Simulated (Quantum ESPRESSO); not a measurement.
# BP (F-43m): what a setting does to the phonons, part 2 of 4

Which settings are enough for the phonons of BP (F-43m)?

Quantum ESPRESSO 7.5; DFT LDA, scalar-relativistic, plane waves, PseudoDojo norm-conserving pseudopotentials.

So far. Step 2 (A probe with smearing): A gap of 1.3 eV opens on this mesh, so the crystal is taken as an insulator; the start stands at -5.4 GPa. Step 4 (Self-consistent run for the response): The cell stands at -0.01 GPa, close enough for phonons. The relaxed cell has a = 4.487 Å (conventional setting).

### Step 5. Zone-centre response

At q = 0 one unit cell holds all displacements; symmetry groups them into irreducible representations that are solved one by one. The response to a field gives ε∞ and the Born charges, which polar modes need.

Input file ph.in:

```
phonons
&INPUTPH
  prefix = 'x'
  outdir = './tmp'
  fildyn = 'g.dyn'
  tr2_ph = 1.0d-18
  epsil  = .true.
/
0.000000000000 0.000000000000 0.000000000000
```

Run with:

```console
OMP_NUM_THREADS=1 mpirun -n 8 ph.x -nk 8 -in ph.in > ph.out
```

What it wrote:

```text
[banners, grids, parts of the stress and lines that vanish by symmetry left out]
[banner, memory and clock lines left out]
Program PHONON v.7.5

     ./tmp/x.save/

     IMPORTANT: XC functional enforced from input :
     Exchange-correlation= PW
                           (   1   4   0   0   0   0   0)
     Any further DFT definition will be discarded
     Please, verify this is what you really want

     G-vector sticks info

     Reading collected, re-writing distributed wavefunctions in ./tmp/

     Number and degeneracy of irreps per q-point
       N         xq(1)         xq(2)         xq(3)   N irreps
       1   0.000000000   0.000000000   0.000000000       2
        3   3

     Calculation of q =    0.0000000   0.0000000   0.0000000

     phonons

     bravais-lattice index     =            2
     lattice parameter (alat)  =       8.4794  a.u.
     unit-cell volume          =     152.4179 (a.u.)^3
     number of atoms/cell      =            2
     number of atomic types    =            2
     kinetic-energy cut-off    =      84.0000  Ry
     charge density cut-off    =     336.0000  Ry
     convergence threshold     =      1.0E-18
     beta                      =       0.7000
     number of iterations used =            4
     Exchange-correlation= PW
                           (   1   4   0   0   0   0   0)

     celldm(1)=    8.47940  celldm(2)=    0.00000  celldm(3)=    0.00000
     celldm(4)=    0.00000  celldm(5)=    0.00000  celldm(6)=    0.00000

     crystal axes: (cart. coord. in units of alat)
               a(1) = ( -0.5000  0.0000  0.5000 )
               a(2) = (  0.0000  0.5000  0.5000 )
               a(3) = ( -0.5000  0.5000  0.0000 )

     reciprocal axes: (cart. coord. in units 2 pi/alat)
               b(1) = ( -1.0000 -1.0000  1.0000 )
               b(2) = (  1.0000  1.0000  1.0000 )
               b(3) = ( -1.0000  1.0000 -1.0000 )

     Atoms inside the unit cell:

     Cartesian axes

     site n.  atom      mass           positions (alat units)
        1  B      10.8100   tau(    1) = (    0.00000    0.00000    0.00000  )
        2  P      30.9738   tau(    2) = (   -0.25000    0.25000    0.25000  )

     Computing dynamical matrix for
                    q = (   0.0000000   0.0000000   0.0000000 )

     25 Sym.Ops. (with q -> -q+G )

     G cutoff =  611.9419  (  15905 G-vectors)     FFT grid: ( 36, 36, 36)
     number of k points=    72
                       cart. coord. in units 2pi/alat
        k(    1) = (   0.0000000   0.0000000   0.0000000), wk =   0.0011574
        k(    2) = (  -0.0833333   0.0833333  -0.0833333), wk =   0.0092593
        k(    3) = (  -0.1666667   0.1666667  -0.1666667), wk =   0.0092593
        [... further k-points left out ...]

     PseudoPot. # 1 for B  read from file:
     ./pseudo/B.upf
     Pseudo is Norm-conserving + core correction, Zval =  3.0
     Using radial grid of 1498 points,  4 beta functions with:
                l(1) =   0
                l(2) =   0
                l(3) =   1
                l(4) =   1

     PseudoPot. # 2 for P  read from file:
     ./pseudo/P.upf
     Pseudo is Norm-conserving + core correction, Zval =  5.0
     Using radial grid of 1298 points,  6 beta functions with:
                l(1) =   0
                l(2) =   0
                l(3) =   1
                l(4) =   1
                l(5) =   2
                l(6) =   2

     Mode symmetry, T_d (-43m)  point group:

     Electric field:
     Dielectric constant
     Born effective charges as d Force / d E

     Atomic displacements:
     There are    2 irreducible representations

     Representation     1      3 modes -  To be done

     Representation     2      3 modes -  To be done

     Alpha used in Ewald sum =   2.8000

     Electric Fields Calculation

      iter #   1   av.it.:   6.4
      thresh= 1.000E-02 alpha_mix =  0.700 |ddv_scf|^2 =  5.779E-08

      iter #   2   av.it.:  11.7
      thresh= 2.404E-05 alpha_mix =  0.700 |ddv_scf|^2 =  1.068E-09

      iter #   3   av.it.:  11.8
      thresh= 3.268E-06 alpha_mix =  0.700 |ddv_scf|^2 =  2.419E-11

      iter #   4   av.it.:  12.0
      thresh= 4.919E-07 alpha_mix =  0.700 |ddv_scf|^2 =  1.181E-13

      iter #   5   av.it.:  11.3
      thresh= 3.437E-08 alpha_mix =  0.700 |ddv_scf|^2 =  5.805E-15

      iter #   6   av.it.:  11.4
      thresh= 7.619E-09 alpha_mix =  0.700 |ddv_scf|^2 =  2.400E-17

      iter #   7   av.it.:  11.6
      thresh= 4.899E-10 alpha_mix =  0.700 |ddv_scf|^2 =  5.333E-19

     End of electric fields calculation

          Dielectric constant in cartesian axis

          (       9.159297009       0.000000000       0.000000000 )
          (       0.000000000       9.159297009       0.000000000 )
          (       0.000000000       0.000000000       9.159297009 )

          Effective charges (d Force / dE) in cartesian axis without acoustic sum rule applied (asr)

           atom    1  B     Mean Z*:       -0.64515
      Ex  (       -0.64515        0.00000       -0.00000 )
      Ey  (        0.00000       -0.64515       -0.00000 )
      Ez  (       -0.00000       -0.00000       -0.64515 )
           atom    2  P     Mean Z*:        0.64151
      Ex  (        0.64151        0.00000        0.00000 )
      Ey  (        0.00000        0.64151       -0.00000 )
      Ez  (        0.00000       -0.00000        0.64151 )

          Effective charges Sum: Mean:       -0.00364
             -0.00364        0.00000        0.00000
              0.00000       -0.00364       -0.00000
              0.00000       -0.00000       -0.00364

          Effective charges (d Force / dE) in cartesian axis with asr applied:
           atom    1  B     Mean Z*:       -0.64333
      E*x (       -0.64333        0.00000       -0.00000 )
      E*y (        0.00000       -0.64333        0.00000 )
      E*z (       -0.00000        0.00000       -0.64333 )
           atom    2  P     Mean Z*:        0.64333
      E*x (        0.64333       -0.00000        0.00000 )
      E*y (       -0.00000        0.64333       -0.00000 )
      E*z (        0.00000       -0.00000        0.64333 )

     Representation #   1 modes #   1   2   3

     Self-consistent Calculation

      iter #   1   av.it.:   6.6
      thresh= 1.000E-02 alpha_mix =  0.700 |ddv_scf|^2 =  4.139E-08

      iter #   2   av.it.:  11.8
      thresh= 2.034E-05 alpha_mix =  0.700 |ddv_scf|^2 =  9.436E-10

      iter #   3   av.it.:  11.7
      thresh= 3.072E-06 alpha_mix =  0.700 |ddv_scf|^2 =  6.047E-11

      iter #   4   av.it.:  11.4
      thresh= 7.776E-07 alpha_mix =  0.700 |ddv_scf|^2 =  1.531E-13

      iter #   5   av.it.:  11.5
      thresh= 3.912E-08 alpha_mix =  0.700 |ddv_scf|^2 =  5.704E-15

      iter #   6   av.it.:  11.9
      thresh= 7.553E-09 alpha_mix =  0.700 |ddv_scf|^2 =  1.402E-17

      iter #   7   av.it.:  11.8
      thresh= 3.744E-10 alpha_mix =  0.700 |ddv_scf|^2 =  5.874E-19

     End of self-consistent calculation

     Convergence has been achieved

     Representation #   2 modes #   4   5   6

     Self-consistent Calculation

      iter #   1   av.it.:   7.0
      thresh= 1.000E-02 alpha_mix =  0.700 |ddv_scf|^2 =  4.173E-08

      iter #   2   av.it.:  12.1
      thresh= 2.043E-05 alpha_mix =  0.700 |ddv_scf|^2 =  1.651E-10

      iter #   3   av.it.:  12.0
      thresh= 1.285E-06 alpha_mix =  0.700 |ddv_scf|^2 =  1.002E-11

      iter #   4   av.it.:  12.1
      thresh= 3.165E-07 alpha_mix =  0.700 |ddv_scf|^2 =  6.783E-14

      iter #   5   av.it.:  12.0
      thresh= 2.605E-08 alpha_mix =  0.700 |ddv_scf|^2 =  1.671E-15

      iter #   6   av.it.:  12.2
      thresh= 4.088E-09 alpha_mix =  0.700 |ddv_scf|^2 =  7.057E-18

      iter #   7   av.it.:  11.9
      thresh= 2.657E-10 alpha_mix =  0.700 |ddv_scf|^2 =  2.754E-19

     End of self-consistent calculation

     Convergence has been achieved

     Number of q in the star =    1
     List of q in the star:
          1   0.000000000   0.000000000   0.000000000

          Dielectric constant in cartesian axis

          (       9.159297009       0.000000000       0.000000000 )
          (       0.000000000       9.159297009       0.000000000 )
          (       0.000000000       0.000000000       9.159297009 )

          Effective charges (d Force / dE) in cartesian axis without acoustic sum rule applied (asr)

           atom    1  B     Mean Z*:       -0.64515
      Ex  (       -0.64515        0.00000       -0.00000 )
      Ey  (        0.00000       -0.64515       -0.00000 )
      Ez  (       -0.00000       -0.00000       -0.64515 )
           atom    2  P     Mean Z*:        0.64151
      Ex  (        0.64151        0.00000        0.00000 )
      Ey  (        0.00000        0.64151       -0.00000 )
      Ez  (        0.00000       -0.00000        0.64151 )

          Effective charges Sum: Mean:       -0.00364
             -0.00364        0.00000        0.00000
              0.00000       -0.00364       -0.00000
              0.00000       -0.00000       -0.00364

          Effective charges (d Force / dE) in cartesian axis with asr applied:
           atom    1  B     Mean Z*:       -0.64333
      E*x (       -0.64333        0.00000       -0.00000 )
      E*y (        0.00000       -0.64333        0.00000 )
      E*z (       -0.00000        0.00000       -0.64333 )
           atom    2  P     Mean Z*:        0.64333
      E*x (        0.64333       -0.00000        0.00000 )
      E*y (       -0.00000        0.64333       -0.00000 )
      E*z (        0.00000       -0.00000        0.64333 )

     Diagonalizing the dynamical matrix

     q = (    0.000000000   0.000000000   0.000000000 )

 **************************************************************************
     freq (    1) =      -0.014187 [THz] =      -0.473226 [cm-1]
     freq (    2) =      -0.014187 [THz] =      -0.473226 [cm-1]
     freq (    3) =      -0.014187 [THz] =      -0.473226 [cm-1]
     freq (    4) =      24.617866 [THz] =     821.163621 [cm-1]
     freq (    5) =      24.617866 [THz] =     821.163621 [cm-1]
     freq (    6) =      24.617866 [THz] =     821.163621 [cm-1]
 **************************************************************************

     Mode symmetry, T_d (-43m)  point group:

     freq (   1-   3) =         -0.5  [cm-1]   --> T_2  G_15 P_4   I+R
     freq (   4-   6) =        821.2  [cm-1]   --> T_2  G_15 P_4   I+R
```

Elapsed: 25 s, on 8 MPI ranks of Arm Neoverse V2, shared host.

Numbers from this step:

| Item | Value |
| --- | --- |
| miss of the charge sum rule | 0.003640 e |
| largest acoustic frequency at the zone centre before the sum rule | -0.47 cm⁻¹ |
| highest optical zone-centre mode (no LO-TO term) | 821.2 cm⁻¹ |
| lowest optical zone-centre mode | 821.2 cm⁻¹ |
| mean high-frequency dielectric constant | 9.159 |
| largest Born charge in size (third of the trace) | 0.6452 e |

Born charge (rows field, columns displacement), before the sum rule (e), principal values of the symmetric part by kind of site:

| atom | atoms with these values | low | middle | high | mean |
| --- | --- | --- | --- | --- | --- |
| B1 | 1 | -0.6452 | -0.6452 | -0.6452 | -0.6452 |
| P2 | 1 | 0.6415 | 0.6415 | 0.6415 | 0.6415 |

In full for P2:

```
0.6415 0.0000 0.0000
0.0000 0.6415 0.0000
0.0000 0.0000 0.6415
```

High-frequency dielectric tensor:

```
9.16 0.00 0.00
0.00 9.16 0.00
0.00 0.00 9.16
```

The acoustic modes at Γ come out as far as 0.5 cm⁻¹ from zero, where they should vanish, a small numerical error; the Born charges miss their sum rule by 0.0036 e, which is good.

### Step 6. Zone-centre analysis

A rigid shift of the crystal must cost nothing, but grids and finite bases break this; the acoustic sum rule is imposed before the matrix is diagonalised again. With Born charges the intensities follow, and the static dielectric tensor.

Input file dynmat.in:

```
&INPUT
  fildyn = 'g.dyn'
  asr    = 'simple'
  fileig = 'dynmat.eig'
  lperm  = .true.
/
```

Run with:

```console
dynmat.x -in dynmat.in > dynmat.out
```

What it wrote:

```text
[banner, memory and clock lines left out]
Program DYNMAT v.7.5

     Reading Dynamical Matrix from file g.dyn
     ...Force constants read
     ...epsilon and Z* read
     A direction for q was not specified:TO-LO splitting will be absent

     Polarizability (A^3 units)
     multiply by 0.268834 for Clausius-Mossotti correction
        14.665007    0.000000    0.000000
         0.000000   14.665007    0.000000
         0.000000    0.000000   14.665007

     IR activities are in (D/A)^2/amu units

# mode   [cm-1]    [THz]      IR
    1      0.00    0.0000    0.0000
    2      0.00    0.0000    0.0000
    3      0.00    0.0000    0.0000
    4    821.16   24.6179    1.1916
    5    821.16   24.6179    1.1916
    6    821.16   24.6179    1.1916

Electronic dielectric permittivity tensor (relative, adimensional)
         9.159297    0.000000    0.000000
         0.000000    9.159297    0.000000
         0.000000    0.000000    9.159297

 ... with zone-center polar mode contributions
         9.326166    0.000000    0.000000
         0.000000    9.326166    0.000000
         0.000000    0.000000    9.326166
```

Run time: 0.45 s. Hardware: 1 thread.

This step gave:

```yaml
mean_static_dielectric_constant: 9.326
```

Unit eigenvectors of the mass-weighted matrix after the sum rule; no LO-TO term. Modes at Γ, with each element's share of the kinetic energy:

| mode | frequency (cm⁻¹) | symmetry | B % | P % |
| --- | --- | --- | --- | --- |
| 1 | 0.0 | acoustic | 26 | 74 |
| 2 | 0.0 | acoustic | 26 | 74 |
| 3 | 0.0 | acoustic | 26 | 74 |
| 4 | 821.2 | T2 | 74 | 26 |
| 5 | 821.2 | T2 | 74 | 26 |
| 6 | 821.2 | T2 | 74 | 26 |

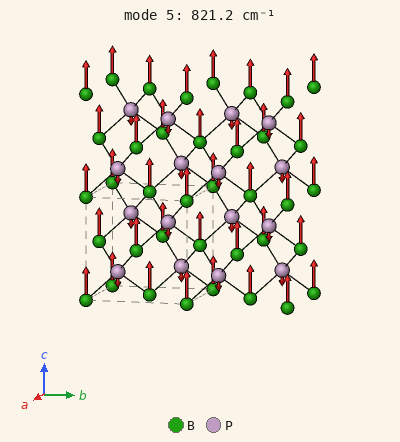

Displacement patterns of mode 5 at Γ; arrows are exaggerated. Bonds to atoms that aren't drawn are left out. 1×2×2 conventional cells are drawn. Some periodic images of atoms are drawn too.

Degenerate modes summed, no LO-TO term. Lines of the infrared spectrum (strongest = 100):

| position (cm⁻¹) | lines merged | label | IR intensity, relative |
| --- | --- | --- | --- |
| 821 | 3 | T2 | 100 |

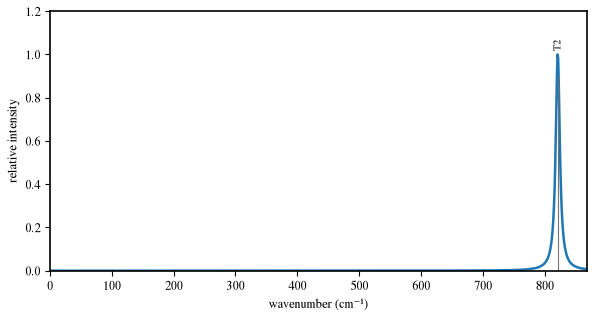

The infrared spectrum, broadened with Lorentzians of width 8 cm⁻¹; bars mark the lines.

Static dielectric tensor (ions relaxed, fixed cell):

```
9.33 0.00 0.00
0.00 9.33 0.00
0.00 0.00 9.33
```

The rule moves no optical mode by more than 0.1 cm⁻¹.

### Step 7. Modes along a direction of q (1 0 0)

A longitudinal polar mode sets up a macroscopic field that stiffens it; the term hangs on the direction from which q goes to zero.

Input file dynmat.in:

```
&INPUT
  fildyn = 'g.dyn'
  asr    = 'simple'
  fileig = 'dynmat.eig'
  q(1)   = 1.0
  q(2)   = 0.0
  q(3)   = 0.0
/
```

Run with:

```console
dynmat.x -in dynmat.in > dynmat.out
```

What it wrote:

```text
[banner, memory and clock lines left out]
Program DYNMAT v.7.5

     Reading Dynamical Matrix from file g.dyn
     ...Force constants read
     ...epsilon and Z* read

     Polarizability (A^3 units)
     multiply by 0.268834 for Clausius-Mossotti correction
        14.665007    0.000000    0.000000
         0.000000   14.665007    0.000000
         0.000000    0.000000   14.665007

     IR activities are in (D/A)^2/amu units

# mode   [cm-1]    [THz]      IR
    1      0.00    0.0000    0.0000
    2      0.00    0.0000    0.0000
    3      0.00    0.0000    0.0000
    4    821.16   24.6179    1.1916
    5    821.16   24.6179    1.1916
    6    828.61   24.8411    1.1916
```

Run time: 0.45 s. Hardware: 1 thread.

Read from the output:

| Quantity | Value |
| --- | --- |
| highest mode moved by the LO-TO term | 828.6 cm⁻¹ |

Zone-centre frequencies as printed; negative means imaginary. Modes:

| mode | frequency (cm⁻¹) |
| --- | --- |
| 1 | 0 |
| 2 | 0 |
| 3 | 0 |
| 4 | 821.2 |
| 5 | 821.2 |
| 6 | 828.6 |

The field moves one mode, from 821 to 829 cm⁻¹; the others stay.

### Step 8. Self-consistent run for the response, k mesh 4×4×4

The response is a sum over the zone, so the k mesh is scanned at a fixed cell.

Input file scf.in:

```
&CONTROL
  calculation = 'scf'
  prefix      = 'x'
  outdir      = './tmp'
  pseudo_dir  = './pseudo'
  tprnfor     = .true.
  tstress     = .true.
/
&SYSTEM
  ibrav       = 2
  celldm(1)   = 8.47940402
  nat         = 2
  ntyp        = 2
  ecutwfc     = 84.0
  occupations = 'fixed'
  nbnd        = 6
/
&ELECTRONS
  conv_thr         = 1.0d-12
  mixing_beta      = 0.7
  electron_maxstep = 100
/
ATOMIC_SPECIES
 B      10.8100  B.upf
 P      30.9738  P.upf
ATOMIC_POSITIONS crystal
 B      0.000000000   0.000000000   0.000000000
 P      0.250000000   0.250000000   0.250000000
K_POINTS automatic
 4 4 4 0 0 0
```

Run with:

```console
OMP_NUM_THREADS=1 mpirun -n 8 pw.x -nk 8 -in scf.in > scf.out
```

What it wrote:

```text
[banners, grids, parts of the stress and lines that vanish by symmetry left out]
[banner, memory and clock lines left out]
Program PWSCF v.7.5

[...]
kinetic-energy cutoff     =      84.0000  Ry
     charge density cutoff     =     336.0000  Ry
     scf convergence threshold =      1.0E-12
[...]
Exchange-correlation= SLA  PW   NOGX NOGC
                           (   1   4   0   0   0   0   0)
[...]
24 Sym. Ops. (no inversion) found
[...]
number of k points=     8
[...]
End of self-consistent calculation
[...]
highest occupied, lowest unoccupied level (ev):     9.5246   10.7537
!    total energy              =     -19.87909553 Ry
[...]
convergence has been achieved in   9 iterations
[...]
atom    1 type  1   force =     0.00000000    0.00000000    0.00000000
     atom    2 type  2   force =     0.00000000    0.00000000    0.00000000
     Total force =     0.000000     Total SCF correction =     0.000000
[...]
total   stress  (Ry/bohr**3)                   (kbar)     P=       11.06
[...]
XML data file, charge density, pseudopotentials, collected wavefunctions
```

Elapsed: 1 s, on 8 MPI ranks; 7.7 s of CPU time.

### Step 9. Zone-centre response, k mesh 4×4×4

It starts from a fresh copy of the ground state of step 8.

ph.in: that of step 5 with these lines changed.

```diff
@@ -4,3 +4,3 @@
   outdir = './tmp'
-  fildyn = 'g.dyn'
+  fildyn = 's.dyn'
   tr2_ph = 1.0d-18
```

Run with:

```console
OMP_NUM_THREADS=1 mpirun -n 8 ph.x -nk 8 -in ph.in > ph.out
```

What it wrote:

```text
[banners, grids, parts of the stress and lines that vanish by symmetry left out]
[banner, memory and clock lines left out]
Program PHONON v.7.5

[...]
Exchange-correlation= PW
                           (   1   4   0   0   0   0   0)
[...]
kinetic-energy cut-off    =      84.0000  Ry
     charge density cut-off    =     336.0000  Ry
     convergence threshold     =      1.0E-18
[...]
Exchange-correlation= PW
                           (   1   4   0   0   0   0   0)
[...]
q = (   0.0000000   0.0000000   0.0000000 )
     25 Sym.Ops. (with q -> -q+G )
     G cutoff =  611.9419  (  15905 G-vectors)     FFT grid: ( 36, 36, 36)
     number of k points=     8
[...]
Mode symmetry, T_d (-43m)  point group:
[...]
Dielectric constant
[...]
End of electric fields calculation
          Dielectric constant in cartesian axis
          (      13.673196213      -0.000000000      -0.000000000 )
[...]
Ey  (        0.00000       -1.34614       -0.00000 )
      Ez  (        0.00000       -0.00000       -1.34614 )
           atom    2  P     Mean Z*:       -0.15792
      Ex  (       -0.15792       -0.00000       -0.00000 )
      Ey  (       -0.00000       -0.15792        0.00000 )
      Ez  (       -0.00000        0.00000       -0.15792 )
          Effective charges Sum: Mean:       -1.50407
[...]
Effective charges (d Force / dE) in cartesian axis with asr applied:
           atom    1  B     Mean Z*:       -0.59411
[...]
atom    2  P     Mean Z*:        0.59411
[...]
q = (    0.000000000   0.000000000   0.000000000 )
[...]
freq (    1) =       0.015422 [THz] =       0.514418 [cm-1]
     freq (    2) =       0.015422 [THz] =       0.514418 [cm-1]
     freq (    3) =       0.015422 [THz] =       0.514418 [cm-1]
     freq (    4) =      25.084473 [THz] =     836.727969 [cm-1]
     freq (    5) =      25.084473 [THz] =     836.727969 [cm-1]
     freq (    6) =      25.084473 [THz] =     836.727969 [cm-1]
[...]
Mode symmetry, T_d (-43m)  point group:
     freq (   1-   3) =          0.5  [cm-1]   --> T_2  G_15 P_4   I+R
     freq (   4-   6) =        836.7  [cm-1]   --> T_2  G_15 P_4   I+R
```

It took 4.6 s on 8 MPI ranks.

(Part 2 of 4 ends here.)

[Host names and launcher messages were left out of these logs when they were recorded.]

[Logs are printed without paths, hosts, clocks, repeated set-up lines and the standing remarks that a program may print on its own settings, such as how far it seeks lower states.]

[Hosts, paths, dates, database ids (printed as entryN), source tags and the programs' standing remarks are cut or masked in the printed files.]
